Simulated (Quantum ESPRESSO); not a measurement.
# KClO3: valence-band photoemission, part 11 of 11

What would valence photoemission of KClO3 look like, and what sets its shape?

Quantum ESPRESSO 7.5; DFT, PBEsol, plane waves, ultrasoft GBRV pseudopotentials, scalar-relativistic (the session's first sound run).

So far. Step 9 (With LDA: bands): At this level the gap is 5.07 eV on the path. Step 10 (Other settings: self-consistent run: ecutrho = 320.0 …): Against step 2 (now other density grid and other mixing), the free energy moves by -0.1 meV an atom and the gap on the k-mesh stays at 5.14 eV.

### Step 12. Projected DOS and spectra: ecutrho = 320.0, mixing_beta = 0.7 and mixing_mode = "TF"

Level of this step: DFT, PBEsol, plane waves, ultrasoft GBRV pseudopotentials, scalar-relativistic; changed: ecutrho = 320.0, mixing_beta = 0.7, mixing_mode = "TF" (Quantum ESPRESSO).

projwfc.x splits the states by atom and shell, which the spectra need, since each shell has its own cross section.

Input file projwfc.in:

```
&projwfc
  prefix = 'pes'
  outdir = './tmp'
  filpdos = 'pes'
  ngauss = 0
  degauss = 0.00735
  DeltaE = 0.05
  Emin = -23.27
  Emax = 18.73
/
```

Run with:

```sh
> OMP_NUM_THREADS=1 mpirun -n 4 projwfc.x -nk 4 -in projwfc.in > projwfc.out
```

What it wrote:

```text
[banner, memory and clock lines left out]
Program PROJWFC v.7.5 starts

          URL

     ./tmp/pes.save/

     IMPORTANT: XC functional enforced from input :
     Exchange-correlation= PBESOL
                           (   1   4  10   8   0   0   0)
     Any further DFT definition will be discarded
     Please, verify this is what you really want

     G-vector sticks info

     negative rho (up, down):  9.067E-03 0.000E+00

     Gaussian broadening (read from input): ngauss,degauss=   0    0.007350

     Calling projwave ....

  Problem Sizes
  natomwfc =           24
  nbnd     =           31
  nkstot   =          116
  npwx     =         2591
  nkb      =           75

     Atomic states used for projection
     (read from pseudopotential files):

     state #   1: atom   1 (K  ), wfc  1 (l=0 m= 1)
     state #   2: atom   1 (K  ), wfc  2 (l=1 m= 1)
     state #   3: atom   1 (K  ), wfc  2 (l=1 m= 2)
     state #   4: atom   1 (K  ), wfc  2 (l=1 m= 3)
     state #   5: atom   1 (K  ), wfc  3 (l=0 m= 1)
     state #   6: atom   1 (K  ), wfc  4 (l=1 m= 1)
     state #   7: atom   1 (K  ), wfc  4 (l=1 m= 2)
     state #   8: atom   1 (K  ), wfc  4 (l=1 m= 3)
     state #   9: atom   2 (Cl ), wfc  1 (l=0 m= 1)
     state #  10: atom   2 (Cl ), wfc  2 (l=1 m= 1)
     state #  11: atom   2 (Cl ), wfc  2 (l=1 m= 2)
     state #  12: atom   2 (Cl ), wfc  2 (l=1 m= 3)
     state #  13: atom   3 (O  ), wfc  1 (l=0 m= 1)
     state #  14: atom   3 (O  ), wfc  2 (l=1 m= 1)
     state #  15: atom   3 (O  ), wfc  2 (l=1 m= 2)
     state #  16: atom   3 (O  ), wfc  2 (l=1 m= 3)
     state #  17: atom   4 (O  ), wfc  1 (l=0 m= 1)
     state #  18: atom   4 (O  ), wfc  2 (l=1 m= 1)
     state #  19: atom   4 (O  ), wfc  2 (l=1 m= 2)
     state #  20: atom   4 (O  ), wfc  2 (l=1 m= 3)
     state #  21: atom   5 (O  ), wfc  1 (l=0 m= 1)
     state #  22: atom   5 (O  ), wfc  2 (l=1 m= 1)
     state #  23: atom   5 (O  ), wfc  2 (l=1 m= 2)
     state #  24: atom   5 (O  ), wfc  2 (l=1 m= 3)

 k =   0.0000000000  0.0000000000  0.0000000000
==== e(   1) =   -25.44112 eV ====
     psi = 0.987*[#   1]+0.012*[#   5]
    |psi|^2 = 1.000
==== e(   2) =   -21.90579 eV ====
     psi = 0.416*[#   9]+0.110*[#  13]+0.110*[#  17]+0.110*[#  21]+0.087*[#   5]
          +0.039*[#  16]+0.029*[#  19]+0.029*[#  23]+0.026*[#  10]+0.010*[#  20]
          +0.010*[#  24]+0.005*[#  14]+0.005*[#  18]+0.005*[#  22]+0.003*[#   1]

    |psi|^2 = 0.994
==== e(   3) =   -16.73493 eV ====
     psi = 0.234*[#  13]+0.234*[#  17]+0.234*[#  21]+0.117*[#  11]+0.117*[#  12]
          +0.013*[#  16]+0.010*[#  19]+0.010*[#  23]+0.004*[#  20]+0.004*[#  24]
          +0.003*[#  14]+0.003*[#  18]+0.003*[#  22]
    |psi|^2 = 0.987
==== e(   4) =   -16.73493 eV ====
     psi = 0.234*[#  13]+0.234*[#  17]+0.234*[#  21]+0.117*[#  11]+0.117*[#  12]
          +0.013*[#  16]+0.010*[#  19]+0.010*[#  23]+0.004*[#  20]+0.004*[#  24]
          +0.003*[#  14]+0.003*[#  18]+0.003*[#  22]
    |psi|^2 = 0.987
==== e(   5) =    -9.00180 eV ====
     psi = 0.942*[#   2]+0.013*[#   6]+0.009*[#   9]+0.007*[#  13]+0.007*[#  17]
          +0.007*[#  21]+0.005*[#  16]+0.004*[#  19]+0.004*[#  23]+0.002*[#   5]
          +0.001*[#  20]+0.001*[#  24]
    |psi|^2 = 1.000
==== e(   6) =    -8.96528 eV ====
     psi = 0.490*[#   3]+0.490*[#   4]+0.006*[#   7]+0.006*[#   8]+0.002*[#  15]
          +0.001*[#  20]+0.001*[#  24]
    |psi|^2 = 1.000
==== e(   7) =    -8.96528 eV ====
     psi = 0.490*[#   3]+0.490*[#   4]+0.006*[#   7]+0.006*[#   8]+0.002*[#  15]
          +0.001*[#  20]+0.001*[#  24]
    |psi|^2 = 1.000
==== e(   8) =    -8.43004 eV ====
     psi = 0.272*[#   9]+0.144*[#  13]+0.144*[#  17]+0.144*[#  21]+0.064*[#  10]
          +0.038*[#   5]+0.038*[#   2]+0.036*[#  16]+0.027*[#  19]+0.027*[#  23]
          +0.015*[#  14]+0.015*[#  18]+0.015*[#  22]+0.009*[#  20]+0.009*[#  24]
          +0.001*[#   1]+0.001*[#   6]
    |psi|^2 = 0.998
==== e(   9) =    -4.82246 eV ====
     psi = 0.551*[#  10]+0.076*[#  16]+0.057*[#  19]+0.057*[#  23]+0.053*[#   5]
          +0.035*[#  14]+0.035*[#  18]+0.035*[#  22]+0.019*[#  20]+0.019*[#  24]
          +0.018*[#   9]+0.009*[#  13]+0.009*[#  17]+0.009*[#  21]+0.005*[#   2]
          +0.001*[#   1]
    |psi|^2 = 0.990
==== e(  10) =    -4.59281 eV ====
     psi = 0.122*[#  11]+0.122*[#  12]+0.101*[#  16]+0.085*[#  19]+0.085*[#  23]
          +0.076*[#  13]+0.076*[#  17]+0.076*[#  21]+0.052*[#  20]+0.052*[#  24]
          +0.035*[#  15]+0.035*[#  14]+0.035*[#  18]+0.035*[#  22]+0.001*[#   3]
          +0.001*[#   4]
    |psi|^2 = 0.989
==== e(  11) =    -4.59281 eV ====
     psi = 0.122*[#  11]+0.122*[#  12]+0.101*[#  16]+0.085*[#  19]+0.085*[#  23]
          +0.076*[#  13]+0.076*[#  17]+0.076*[#  21]+0.052*[#  20]+0.052*[#  24]
          +0.035*[#  15]+0.035*[#  14]+0.035*[#  18]+0.035*[#  22]+0.001*[#   3]
          +0.001*[#   4]
    |psi|^2 = 0.989
==== e(  12) =    -0.40001 eV ====
     psi = 0.209*[#  15]+0.158*[#  20]+0.158*[#  24]+0.101*[#  14]+0.101*[#  18]
          +0.101*[#  22]+0.057*[#  19]+0.057*[#  23]+0.006*[#  16]
    |psi|^2 = 0.954
==== e(  13) =    -0.40001 eV ====
     psi = 0.209*[#  15]+0.158*[#  20]+0.158*[#  24]+0.101*[#  14]+0.101*[#  18]
          +0.101*[#  22]+0.057*[#  19]+0.057*[#  23]+0.006*[#  16]
    |psi|^2 = 0.954
==== e(  14) =     0.64323 eV ====
     psi = 0.140*[#  14]+0.140*[#  18]+0.140*[#  22]+0.139*[#  16]+0.113*[#  19]
          +0.113*[#  23]+0.063*[#  20]+0.063*[#  24]+0.038*[#  15]+0.006*[#  11]
          +0.006*[#  12]+0.003*[#   7]+0.003*[#   8]+0.001*[#   3]+0.001*[#   4]

    |psi|^2 = 0.970
==== e(  15) =     0.64323 eV ====
     psi = 0.140*[#  14]+0.140*[#  18]+0.140*[#  22]+0.139*[#  16]+0.113*[#  19]
          +0.113*[#  23]+0.063*[#  20]+0.063*[#  24]+0.038*[#  15]+0.006*[#  11]
[...]
|psi|^2 = 0.970
==== e(  16) =     1.38281 eV ====
     psi = 0.253*[#  14]+0.253*[#  18]+0.253*[#  22]+0.068*[#  10]+0.065*[#   5]
[...]
|psi|^2 = 0.958
[...]
psi = 0.332*[#  15]+0.249*[#  20]+0.249*[#  24]+0.083*[#  19]+0.083*[#  23]

[...]
+0.007*[#  19]+0.007*[#  23]+0.002*[#  20]+0.002*[#  24]
[...]
+0.005*[#   8]
[...]
+0.005*[#   8]
[...]
+0.096*[#   5]+0.045*[#   6]+0.035*[#  20]+0.035*[#  24]
[...]
psi = 0.004*[#   7]+0.004*[#   8]
[...]
psi = 0.004*[#   7]+0.004*[#   8]
[...]
+0.001*[#  18]+0.001*[#  22]
[...]
+0.001*[#  18]+0.001*[#  22]
[...]
+0.002*[#  20]+0.002*[#  24]+0.002*[#  15]
[...]
+0.002*[#   6]+0.001*[#   7]+0.001*[#   8]
[...]
+0.004*[#   8]
[...]
+0.003*[#   8]
[...]
+0.001*[#  19]+0.001*[#  22]+0.001*[#  23]
[...]
psi = 0.015*[#   7]+0.015*[#   8]
[...]
+0.002*[#  22]
[...]
+0.001*[#  21]
[...]
+0.001*[#  18]+0.001*[#  22]
[...]
+0.003*[#  20]+0.003*[#  24]+0.001*[#  11]+0.001*[#  12]
[...]
+0.001*[#  17]+0.001*[#  21]
[...]
k =   0.0000000000 -0.1796114408  0.0994995440
[...]
+0.005*[#  18]+0.005*[#  22]+0.002*[#   1]
[...]
+0.001*[#   7]+0.001*[#   8]
[...]
+0.003*[#  14]+0.003*[#  18]+0.003*[#  22]
[...]
+0.001*[#  15]
[...]
+0.001*[#   8]+0.001*[#   9]
[...]
+0.001*[#  20]+0.001*[#  24]
[...]
+0.006*[#   2]+0.002*[#   3]+0.002*[#   4]
[...]
+0.035*[#  14]+0.035*[#  18]+0.035*[#  22]+0.034*[#  15]
[...]
+0.001*[#   4]+0.001*[#   7]+0.001*[#   8]
[...]
+0.001*[#  10]+0.001*[#  13]+0.001*[#  17]+0.001*[#  21]
[...]
+0.006*[#  12]+0.003*[#   7]+0.003*[#   8]
[...]
+0.002*[#  13]+0.002*[#  17]+0.002*[#  21]
[...]
+0.001*[#  18]+0.001*[#  22]+0.001*[#   1]
[...]
+0.002*[#  22]+0.001*[#  19]+0.001*[#  23]
[...]
k =   0.0000000000 -0.2694171612  0.1492493161
[...]
+0.002*[#   7]+0.002*[#   8]
[...]
+0.002*[#   8]+0.001*[#   9]
[...]
+0.001*[#  20]+0.001*[#  24]
[...]
+0.007*[#  20]+0.007*[#  24]+0.003*[#   7]+0.003*[#   8]
[...]
+0.035*[#  14]+0.035*[#  18]+0.035*[#  22]+0.032*[#  15]
[...]
+0.002*[#  10]+0.001*[#  13]+0.001*[#  17]+0.001*[#  21]
[...]
k =   0.0000000000 -0.3592228817  0.1989990881
[...]
+0.005*[#  18]+0.005*[#  22]
[...]
+0.006*[#  24]+0.005*[#   5]+0.002*[#   7]+0.002*[#   8]
[...]
+0.036*[#  14]+0.036*[#  18]+0.036*[#  22]+0.031*[#  15]
[...]
+0.005*[#   7]+0.005*[#   8]+0.003*[#  10]+0.002*[#   9]
[...]
+0.014*[#  12]+0.006*[#  14]+0.006*[#  18]+0.006*[#  22]
[...]
k =   0.0000000000  0.4490286021 -0.2487488601
[...]
psi = 0.996*[#   1]+0.001*[#   5]
[...]
k =  -0.0777740353 -0.0449028602  0.0994995440
[...]
k =  -0.0777740353 -0.1347085806  0.1492493161
[...]
k =  -0.0777740353 -0.2245143010  0.1989990881
[...]
psi = 0.972*[#   1]+0.018*[#   6]+0.004*[#   7]+0.004*[#   8]
[...]
k =  -0.0777740353 -0.3143200214  0.2487488601
[...]
psi = 0.981*[#   1]+0.011*[#   6]+0.003*[#   7]+0.003*[#   8]
[...]
k =  -0.0777740353  0.4939314623 -0.1989990881
[...]
psi = 0.986*[#   1]+0.004*[#   6]+0.003*[#   7]+0.003*[#   8]
[...]
+0.041*[#  16]+0.040*[#  19]+0.040*[#  23]+0.03
[... cut ...]
.001*[#  11]+0.001*[#  12]

[...]
+0.017*[#   8]+0.005*[#   5]+0.003*[#   6]+0.002*[#  10]
[...]
+0.002*[#  14]+0.002*[#  18]+0.002*[#  22]+0.001*[#  15]
[...]
+0.004*[#  21]+0.002*[#  14]+0.002*[#  18]+0.002*[#  22]
[...]
+0.002*[#   6]+0.001*[#   7]+0.001*[#   8]+0.001*[#  10]
[...]
+0.003*[#  20]+0.003*[#  24]+0.002*[#  15]
[...]
+0.001*[#  14]+0.001*[#  18]+0.001*[#  22]
[...]
+0.003*[#  10]+0.002*[#  15]+0.001*[#   9]
[...]
k =   0.6221922822  0.3592228817 -0.3482484042
[...]
+0.002*[#   6]+0.001*[#   9]
[...]
+0.002*[#  19]+0.002*[#  23]
[...]
+0.001*[#   3]+0.001*[#   4]
[...]
+0.006*[#   8]+0.002*[#   3]+0.002*[#   4]
[...]
+0.016*[#  16]+0.003*[#   3]+0.003*[#   4]
[...]
+0.011*[#  12]+0.005*[#   7]+0.005*[#   8]
[...]
+0.001*[#  16]
[...]
+0.018*[#   8]
[...]
+0.001*[#   9]
[...]
+0.002*[#  17]+0.002*[#  21]
[...]
+0.002*[#  18]+0.002*[#  22]
[...]
+0.003*[#  20]+0.003*[#  24]+0.002*[#  15]+0.002*[#   9]
[...]
psi = 0.003*[#   7]+0.003*[#   8]
[...]
+0.002*[#  13]+0.002*[#  17]+0.002*[#  21]
[...]
+0.001*[#  22]
[...]
+0.001*[#  16]
[...]
+0.002*[#  16]+0.002*[#  19]+0.002*[#  23]
[...]
+0.004*[#  11]+0.004*[#  12]
[...]
k =   0.6221922822  0.2694171612 -0.2984986321
[...]
+0.004*[#   8]
[...]
+0.003*[#  22]
[...]
+0.003*[#  22]
[...]
+0.004*[#  20]+0.004*[#  24]+0.003*[#   7]+0.003*[#   8]
[...]
+0.001*[#  20]+0.001*[#  24]
    |psi|^2 = 1.000
==== e(   7) =    -9.01095 eV ====
     psi = 0.489*[#   3]+0.489*[#   4]+0.008*[#   2]+0.003*[#  15]+0.002*[#  20]
          +0.002*[#  24]+0.001*[#  19]+0.001*[#  23]+0.001*[#  16]
    |psi|^2 = 1.000
==== e(   8) =    -8.67779 eV ====
     psi = 0.212*[#   2]+0.158*[#   9]+0.095*[#  13]+0.095*[#  17]+0.095*[#  21]
[...]
|psi|^2 = 0.999
==== e(   9) =    -4.57582 eV ====
     psi = 0.350*[#  10]+0.089*[#  16]+0.069*[#  19]+0.069*[#  23]+0.048*[#  14]
[...]
+0.002*[#   4]+0.002*[#   9]
    |psi|^2 = 0.987
==== e(  10) =    -4.24683 eV ====
     psi = 0.105*[#  16]+0.103*[#  10]+0.089*[#  11]+0.089*[#  12]+0.086*[#  19]
[...]
+0.015*[#   6]+0.004*[#   2]+0.004*[#   9]+0.003*[#   7]+0.003*[#   8]

    |psi|^2 = 0.989
==== e(  11) =    -4.15625 eV ====
     psi = 0.116*[#  16]+0.109*[#  11]+0.109*[#  12]+0.096*[#  19]+0.096*[#  23]
          +0.075*[#  13]+0.075*[#  17]+0.075*[#  21]+0.055*[#  20]+0.055*[#  24]
          +0.034*[#  15]+0.026*[#  14]+0.026*[#  18]+0.026*[#  22]+0.004*[#   7]
          +0.004*[#   8]+0.003*[#  10]+0.001*[#   3]+0.001*[#   4]
    |psi|^2 = 0.988
==== e(  12) =    -0.76976 eV ====
     psi = 0.207*[#  15]+0.159*[#  20]+0.159*[#  24]+0.081*[#  14]+0.081*[#  18]
          +0.081*[#  22]+0.062*[#  19]+0.062*[#  23]+0.018*[#   5]+0.014*[#  16]
          +0.010*[#   7]+0.010*[#   8]+0.005*[#   6]+0.003*[#   3]+0.003*[#   4]

    |psi|^2 = 0.960
==== e(  13) =    -0.65322 eV ====
     psi = 0.210*[#  15]+0.162*[#  20]+0.162*[#  24]+0.079*[#  14]+0.079*[#  18]
          +0.079*[#  22]+0.064*[#  19]+0.064*[#  23]+0.016*[#   7]+0.016*[#   8]
          +0.016*[#  16]+0.004*[#   3]+0.004*[#   4]+0.001*[#  11]+0.001*[#  12]

    |psi|^2 = 0.958
==== e(  14) =     0.76210 eV ====
     psi = 0.163*[#  14]+0.163*[#  18]+0.163*[#  22]+0.114*[#  16]+0.092*[#  19]
          +0.092*[#  23]+0.048*[#  20]+0.048*[#  24]+0.026*[#  15]+0.019*[#   6]
          +0.011*
```

It took 2.3 s on 4 MPI ranks of Arm Neoverse V1, shared host; 9.3 s of CPU time.

This step gave:

```yaml
gap_from_the_dos_mesh: 5.141 eV
share_of_occupied_states_in_no_projected_shell: 0.0139 of the occupied states in the window
```

This run's widths, added to any smearing of the DOS itself: Gaussian 0.15 eV, Lorentzian 0.05 eV. The intensity by binding energy, zero at the valence-band maximum; values in % of the maximum within 13 eV:

```csv
binding energy (eV),21.2 eV,150 eV,400 eV,1486.7 eV,9251.7 eV
0,13.3,5.07,2.14,1.81,4.94
2,2.67,0.986,0.306,0.119,0.0969
4,0.381,0.155,0.0626,0.0397,0.0522
6,5.66,2.68,1.59,1.43,2.23
8,0.301,0.173,0.116,0.110,0.165
10,-,0.551,0.506,0.593,1.17
12,-,0.478,0.464,0.484,0.626
14,-,0.0579,0.0522,0.0557,0.0836
16,-,0.0442,0.0377,0.0422,0.0752
18,-,0.279,0.235,0.275,0.528
20,-,0.171,0.144,0.170,0.335
22,-,0.0446,0.0384,0.0529,0.147
24,-,28.0,25.2,41.9,148
```

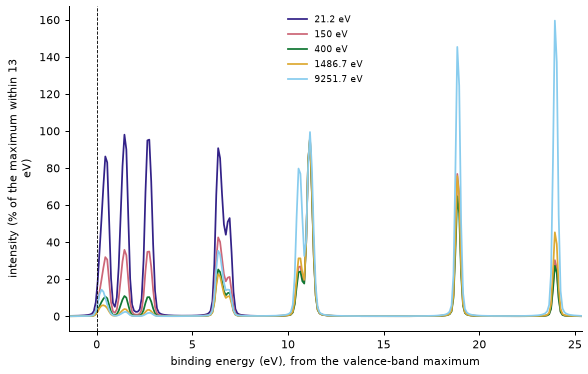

Intensity, plotted against binding energy.

Spectra as before, but with a recipe of its own (widths, and in some runs the light), which changes peak heights and what is resolved: Gaussian 0.15 eV, Lorentzian 0.05 eV plus 0 times the binding energy, unpolarised light, analyser at 90°, Fermi edge at 300 K; some photon energies differ too.

The gap from the DOS mesh moves by 0.00 eV at most against the base run, so this change doesn't matter for them.

### Step 13. Other settings: self-consistent run

Against step 2, at the same geometry, the cutoff, the density grid and the solver change.

This step: DFT, PBEsol, plane waves, ultrasoft GBRV pseudopotentials, scalar-relativistic; changed: ecutwfc = 30, diagonalization = "ppcg" (Quantum ESPRESSO 7.5).

Other settings are tried.

Input file scf.in:

```
&control
  calculation = 'scf'
  prefix = 'pes'
  outdir = './tmp'
  pseudo_dir = './pp'
  tprnfor = .true.
  tstress = .true.
/
&system
  ibrav = 0
  nat = 5
  ntyp = 3
  ecutwfc = 30.0
  ecutrho = 150.0
  occupations = 'smearing'
  nbnd = 31
  smearing = 'fd'
  degauss = 0.00147
/
&electrons
  conv_thr = 3e-08
  mixing_beta = 0.5
  electron_maxstep = 120
  diagonalization = 'ppcg'
/
ATOMIC_SPECIES
K 39.0983 k_pbesol_v1.4.uspp.F.UPF
Cl 35.4500 cl_pbesol_v1.4.uspp.F.UPF
O 15.9990 o_pbesol_v1.2.uspp.F.UPF
CELL_PARAMETERS angstrom
 2.912008200 1.681248718 3.034903401
 -2.912008200 1.681248718 3.034903401
 0.000000000 -3.362497436 3.034903401
ATOMIC_POSITIONS crystal
K 0.981463000 0.981463000 0.981463000
Cl 0.489136000 0.489136000 0.489136000
O 0.412752000 0.412752000 0.828861000
O 0.412752000 0.828861000 0.412752000
O 0.828861000 0.412752000 0.412752000
K_POINTS automatic
6 6 6 0 0 0
```

Run with:

```sh
> OMP_NUM_THREADS=1 mpirun -n 4 pw.x -nk 4 -in scf.in > scf.out
```

What it wrote:

```text
[banner, memory and clock lines left out]
Program PWSCF v.7.5 starts

          URL

 %%%%%%%%%%%%%%%%%%%%%%%%%%%%%%%%%%%%%%%%%%%%%%%%%%%%%%%%%%%%%%%%%%%%%%%%%%%%%%
     Error in routine iosys (1):
     PPCG diagonalization not supported anymore (Dec. 2024)
 %%%%%%%%%%%%%%%%%%%%%%%%%%%%%%%%%%%%%%%%%%%%%%%%%%%%%%%%%%%%%%%%%%%%%%%%%%%%%%

     stopping ...
MPI_ABORT was invoked on rank 1 in communicator MPI_COMM_WORLD
  Errorcode: 1

NOTE: invoking MPI_ABORT causes Open MPI to kill all MPI processes.
You may or may not see output from other processes, depending on
exactly when Open MPI kills them.

"abort". This may have caused other processes in the application to be
terminated by signals sent by prterun (as reported here).
```

Wall time 0.75 s (4 MPI ranks).

The program refused the input before any cycle.

### Step 14. What came out

```
least gap on the mesh and the path                           : 5.14 eV
strongest listed peak within 13 eV of the zero, at 1486.7 eV : 11.1 eV binding, mostly K 3p
strongest listed peak within 13 eV of the zero, at 21.2 eV   : 1.5 eV binding, mostly O 2p
PBEsol                                                       : gap 5.14 eV, highest Al Kα peak within 13 eV at 11.1 eV (K 3p)
LDA                                                          : gap 5.07 eV, highest Al Kα peak within 13 eV at 11.0 eV (K 3p)
other settings                                               : gap 5.14 eV, highest Al Kα peak within 13 eV at 11.1 eV (K 3p)
```

KClO3 is an insulator or semiconductor at the base level (gap 5.14 eV), and its valence spectrum changes with photon energy as the shells' cross sections do. At 21.2 eV the valence spectrum has its highest listed peaks within 9.25 eV at 0.5 eV (O 2p), 1.5 eV (O 2p), 2.7 eV (O 2p) and 6.4 eV (O 2p). At 1486.7 eV the valence spectrum has its highest listed peaks within 13 eV at 6.4 eV (O 2s) and 11.1 eV (K 3p). The shell named is the one with most of the intensity, cross sections included, not always the one with most states there. In the main run, from 1486.7 eV towards hard X-rays the Cl 3s share grows by 14 points, as its cross section falls more slowly with photon energy than those of the shells it gains on. With LDA, the gap moves from 5.14 to 5.07 eV. With LDA, the gap on the path moves from 5.14 to 5.07 eV. At 21.2 eV the area is led by O 2p (86 %), at 5950 eV by O 2s (40 %), a shell that the model's window at 21.2 eV leaves out. These are Kohn–Sham levels; self-energy shifts and satellites are missing. Each run has its own recipe for the spectra (widths, photon energies, in some runs the light), so peak heights and places can differ between runs for that reason too. The structure comes from a computed Materials Project entry, not from a measurement. Semilocal Kohn–Sham gaps are too small as a rule.

[Logs are printed without paths, hosts, clocks, repeated set-up lines and the standing remarks that a program may print on its own settings, such as how far it seeks lower states.]

[Hosts, paths, dates, database ids (printed as entryN), source tags and the programs' standing remarks are cut or masked in the printed files.]

[Maps of the electrostatic potential energy from the unnamed code leave out the sawtooth potential of an applied field or a dipole correction, so their vacuum need not be flat; work functions include it.]

[Peak lists hold at most the 14 tallest peaks of each spectrum; further lines can be left out.]
